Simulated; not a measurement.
Run report: MgZn2, single-point calculation

The run: single-point calculation of MgZn2 (Fd-3m, 6 atoms in the cell). Method and program: DFT PBEsol, scalar-relativistic, plane waves, PAW, no spin polarisation.

The structure derives from a Materials Project entry. Figures and captions count atoms from 1; the log counts them from 0 in places.

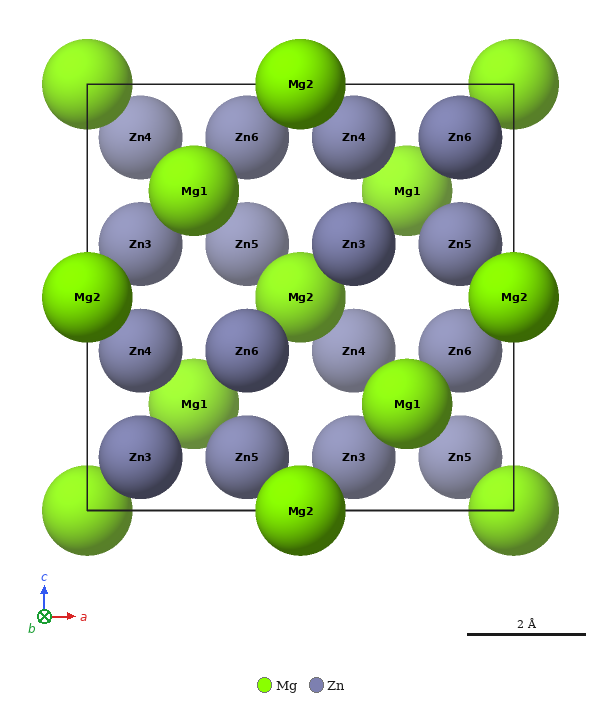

**Figure 1.** The input geometry (spheres-only view of the cell 4 times as large as that of the calculation, set on its symmetry axes, along the b axis; atoms are numbered from 1 in the order of the input).

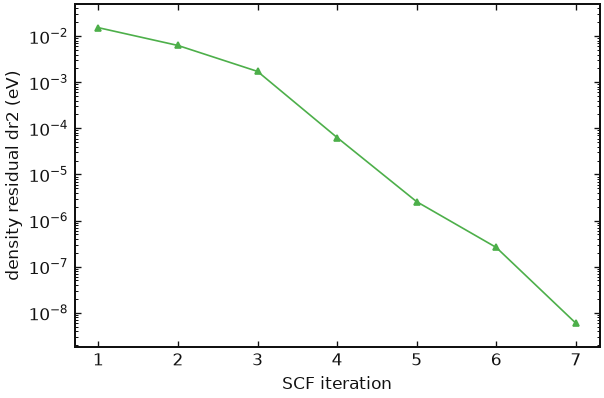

**Figure 2.** Convergence of the self-consistent field: density residual dr2 against the SCF iteration. The residual falls at every step.

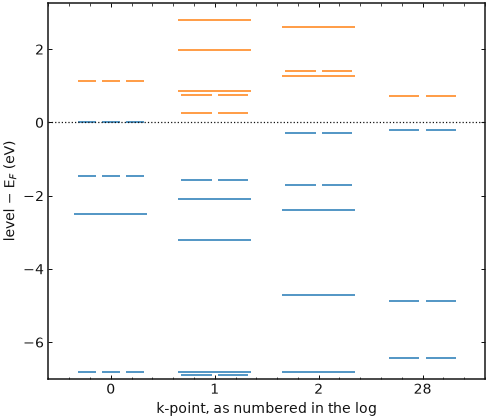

**Figure 3.** Kohn–Sham levels near the Fermi level (dotted) at the few k-points that the log prints; levels within 0.02 eV of each other stand side by side. The system is metallic on the full mesh.

The input and output of the run follow.

Input:
```yaml
crystal:
  lattice:
    - [0.0, 3.64204972, 3.64204972]
    - [3.64204972, 0.0, 3.64204972]
    - [3.64204972, 3.64204972, 0.0]
  atoms:
    - { symbol: Mg, position: [0.75, 0.75, 0.75] }
    - { symbol: Mg, position: [0.5, 0.5, 0.5] }
    - { symbol: Zn, position: [0.125, 0.125, 0.125] }
    - { symbol: Zn, position: [0.625, 0.125, 0.125] }
    - { symbol: Zn, position: [0.125, 0.125, 0.625] }
    - { symbol: Zn, position: [0.125, 0.625, 0.125] }
basis:
  ecutwfc: 420
  fft_grid_basis: typed
kpoints:
  mp_grid: { grid: [8, 8, 8] }
hamiltonian:
  xc: pbesol
  pseudopotentials: { kind: paw }
scf:
  occupations: { method: gaussian, width: 0.05 }
output:
  forces: true
  stress: true
  eigenvalues: true
  bader: true
  write_density: true
  volumetric_format: npy
```

Launched with:
```bash
dft run input.yaml --threads 2 --pin off --max-ram 4096MiB --backend cpu --events-out ev --progress --plain --runs-dir out
```

Output:
```
Engine: dft, aarch64-unknown-linux-gnu
Pseudopotentials: kind: paw
Pseudopotential: Mg, paw, valence charge 10, recommended cutoff 420 eV (normal), Mg.paw
Pseudopotential: Zn, paw, valence charge 12, recommended cutoff 420 eV (normal), Zn.paw
Functional definition: PBEsol
  exchange = pbesol_x
  correlation = pbesol_c
Crystal: 6 atoms, lattice volume = 96.620 Å³
Basis set: ecut = 420 eV, 1917 PW (Γ), exchange–correlation on 72×72×72 points (8 copies of the dense FFT grid, shifted against one another)
Bands: 41, of which v1, the nominal top of the filled ones, is band 34 counted from 1 (33 counted from 0)
Symmetry: 48 space group operations
Space group: Fd-3m (ITA 227), of the structure as read, at distance tolerance 4.6e-5 Å
k-points: 29 of 512
Non-local potential: Mg, projectors of the file, l = 0: 3, l = 1: 2, l = 2: 1
Non-local potential: Zn, projectors of the file, l = 0: 2, l = 1: 2, l = 2: 3, l = 3: 1
PAW form: soft (Blöchl's): semilocal exchange-correlation on the pseudo side does not see the compensation charge
PAW frozen core: Mg, regenerated for the run's functional, and the local potential with it (the file was generated under x = pbe(κ = 0.804, μ = 0.2195149727645171), c = pbe(β = 0.06672455060314922))
PAW frozen core: Zn, regenerated for the run's functional, and the local potential with it (the file was generated under x = pbe(κ = 0.804, μ = 0.2195149727645171), c = pbe(β = 0.06672455060314922))
PAW one-centre angular grid: Mg, 110 points (default); XC on 64 Gauss nodes
PAW one-centre angular grid: Zn, 590 points (default); XC on 64 Gauss nodes
Initial density: superposition of atomic densities (neutral atoms: chi_scale 0, normalization atom), corrected by the library's trained network
Initial wavefunctions: pseudopotential atomic-orbital guess
Functional: x = pbesol(κ = 0.804, μ = 0.12345679012345678), c = pbesol(β = 0.046)
SCF iter   1: F=—  HF=-16948.555872 eV  |F-HF|=—  |Δ(HF+E_count)|=         —  Δρ=3.61e-3  dr2=1.53e-2  ethr=1.77e-3  ⟨swp⟩=9.1  Hψ=5625  notcnv=0  defer=3
preconditioner: auto → Resta (q_TF=auto, 2.573 Å⁻¹)  ε∞=8.1  [insulator: Δε(μ)=0.183 eV  Ē_g=10.255 eV  σ=0.050 eV  W_gap=0.50  n_scr=26 (ndim 8)  ℏωp=27.2 eV  f_vac=0.000  D(μ)=0.27/eV (n_scr^D=0)  ε∞_Penn≈8.1]
SCF iter   2: F=—  HF=-16948.550862 eV  |F-HF|=—  |Δ(HF+E_count)|=   5.01e-3  Δρ=1.41e-3  dr2=6.29e-3  ethr=2.24e-5  ⟨swp⟩=2.0  Hψ=2280  notcnv=0  defer=29
SCF iter   3: F=—  HF=-16948.549278 eV  |F-HF|=—  |Δ(HF+E_count)|=   1.58e-3  Δρ=1.24e-3  dr2=1.72e-3  ethr=9.25e-6  ⟨swp⟩=2.0  Hψ=1902  notcnv=0  defer=9
automatic band count: iteration 3 solves 40 bands in place of 41: the levels show a gap, and the empty bands left out lie too high to hold charge; the band table lists the bands solved (type scf.n_extra_bands for more)
SCF iter   4: F=—  HF=-16948.548545 eV  |F-HF|=—  |Δ(HF+E_count)|=   7.33e-4  Δρ=2.01e-4  dr2=6.32e-5  ethr=2.53e-6  ⟨swp⟩=5.6  Hψ=3254  notcnv=0  defer=32
automatic band count: iteration 4 solves 41 bands in place of 40: the levels no longer show a gap clear of their residuals, so the SCF keeps every band
SCF iter   5: F=—  HF=-16948.548520 eV  |F-HF|=—  |Δ(HF+E_count)|=   2.45e-5  Δρ=4.60e-5  dr2=2.56e-6  ethr=9.29e-8  ⟨swp⟩=2.0  Hψ=2410  notcnv=0  defer=32
SCF iter   6: F=—  HF=-16948.548520 eV  |F-HF|=—  |Δ(HF+E_count)|=   7.01e-7  Δρ=1.98e-5  dr2=2.60e-7  ethr=3.77e-9  ⟨swp⟩=2.0  Hψ=2122  notcnv=0  defer=32
SCF iter   7: F=-16948.548519 eV  HF=-16948.548519 eV  |F-HF|=5.32e-9  |Δ(HF+E_count)|=   1.82e-7  Δρ=2.41e-6  dr2=5.91e-9  ethr=1.47e-10  ⟨swp⟩=8.7  Hψ=5798  notcnv=0
SCF 1 converged in 7 iterations: F = -16948.548519 eV  dr2 = 5.91e-9
  greatest PAW one-centre occupation: 1.000 electrons in one spin orbital (limit 2), on the Mg atom at site 1 (counted from 0), in its partial waves of l = 0
SCF converged after 7 iterations
Free energy (F): -16948.548519 eV
Harris-Foulkes:  -16948.548519 eV  (|F-HF|=5.32e-9)
Internal energy: -16948.548189 eV  (E = F + TS)
E sigma→0 (E₀):  -16948.548354 eV
Entropy (-TS):   -0.000331 eV (-0.055 meV/atom)
Fermi energy:    9.786696 eV
--- Per-component energies (eV) ---
  E_band       = -502.475444
  E_kinetic    = 678.870955
  E_local      = -9479.788750  (includes V_loc(G=0)·N_el)
  E_nonlocal   = 2632.839779
  E_hartree    = 3781.888640
  E_xc         = -605.464884
  E_vxc        = -291.260055  (∫ρ·V_xc dr)
  E_paw        = -7707.515443  (= ΣΔE_a)
  E_vpaw       = -1606.919578  (= ΣTr[D̂ρ^β])
  E_aug_tail   = -0.001517  (compensation charges beyond the density's cutoff)
  E_ewald      = -6252.684112
  E_core_change = 3.307144  (= ΣΔE_core)
  E_smearing   = -0.000331  (= −TS)
  E_closure    = -0.000000  (closes the sum)
  Σ components = -16948.548519   (vs F -16948.548519, Δ=0.00e0)
--- Forces (eV/Å), atoms counted from 1 ---
  atom   1  Mg    -0.00000000     0.00000000     0.00000000
  atom   2  Mg    -0.00000000     0.00000000    -0.00000000
  atom   3  Zn     0.00000000    -0.00000000     0.00000000
  atom   4  Zn     0.00000000    -0.00000000    -0.00000000
  atom   5  Zn     0.00000000    -0.00000000    -0.00000000
  atom   6  Zn     0.00000000    -0.00000000     0.00000000
  max |Σ_I F_I| component: 1.04e-17 eV/Å
--- Stress (GPa, compression-positive) ---
       -0.920347       0.000000       0.000000
        0.000000      -0.920347       0.000000
        0.000000       0.000000      -0.920347
  P = ⅓ Tr σ = -0.9203 GPa (-9.203 kbar)
--- Band table (eV; the first three rows and the last of 29) ---
  k-point 0: bands = ["-65.9989", "-65.9966", "-32.9442", "-32.9442", "-32.9442", "-32.9337", "-32.9337", "-32.9337", "-0.2682", "1.2485", "1.4525", "1.4525", "1.4525", "1.7057", "1.7057", "1.8532", "1.8532", "1.8532", "2.4878", "2.4878", "2.4878", "2.5349", "2.5349", "2.5685", "2.5685", "2.5685", "2.9623", "2.9623", "2.9623", "7.2839", "8.3324", "8.3324", "8.3324", "9.7876", "9.7876", "9.7876", "10.9240", "10.9240", "10.9245", "13.1056", "13.1056"]
  k-point 1: bands = ["-65.9989", "-65.9967", "-32.9444", "-32.9444", "-32.9441", "-32.9338", "-32.9335", "-32.9335", "-0.1521", "1.2975", "1.4623", "1.4815", "1.4815", "1.7212", "1.7212", "1.8523", "1.8772", "1.8772", "2.4697", "2.4697", "2.4867", "2.5149", "2.5227", "2.5227", "2.5656", "2.5656", "2.9017", "2.9017", "2.9623", "6.5914", "7.6959", "8.2155", "8.2155", "10.0509", "10.0509", "10.5255", "10.5255", "10.6399", "11.7751", "12.5791", "13.8885"]
  k-point 2: bands = ["-65.9987", "-65.9969", "-32.9447", "-32.9447", "-32.9439", "-32.9341", "-32.9332", "-32.9332", "0.1684", "1.4454", "1.4964", "1.5510", "1.5510", "1.7733", "1.7733", "1.8602", "1.9510", "1.9510", "2.3686", "2.3965", "2.3965", "2.4840", "2.5041", "2.5041", "2.5590", "2.5590", "2.7452", "2.7452", "2.9623", "5.0833", "7.3915", "8.0897", "8.0897", "9.5015", "9.5015", "11.0628", "11.1973", "11.1973", "12.3981", "14.0075", "15.4605"]
  k-point 28: bands = ["-65.9978", "-65.9978", "-32.9461", "-32.9461", "-32.9390", "-32.9390", "-32.9319", "-32.9319", "1.4208", "1.4208", "1.7113", "1.7113", "1.9152", "1.9152", "1.9528", "1.9528", "2.1444", "2.1444", "2.1831", "2.1831", "2.3056", "2.3056", "2.3814", "2.3814", "2.4898", "2.4898", "2.5882", "2.5882", "3.3428", "3.3428", "4.9051", "4.9051", "9.5859", "9.5859", "10.4974", "10.4974", "14.9253", "14.9253", "15.4849", "15.4849", "15.9545"]
--- Bader charges: 6 sites ---
  site symbol  charge [e]  shift [e]
     0     Mg      1.4653     0.0001
     1     Mg      1.4653     0.0001
     2     Zn     -0.7327     0.0000
     3     Zn     -0.7327     0.0000
     4     Zn     -0.7327     0.0000
     5     Zn     -0.7327     0.0000
  estimated error of the sums over rays = 3.5e-4 e
```

Summary:

- outcome: converged
- space group (tolerance 0.01 Å): Fd-3m (227)
- electrons treated: 68
- free energy: −16948.5485 eV
- Fermi energy: 9.787 eV
- gap on the k-point mesh: none (metallic)
- pressure: −0.92 GPa
- largest force (length of the vector): under 0.001 eV/Å
- hardware: 2 threads of Arm Neoverse N1, 98 GiB of memory available, shared host
- wall time: 30 s (CPU time 60 s)
- peak memory: 0.4 GiB
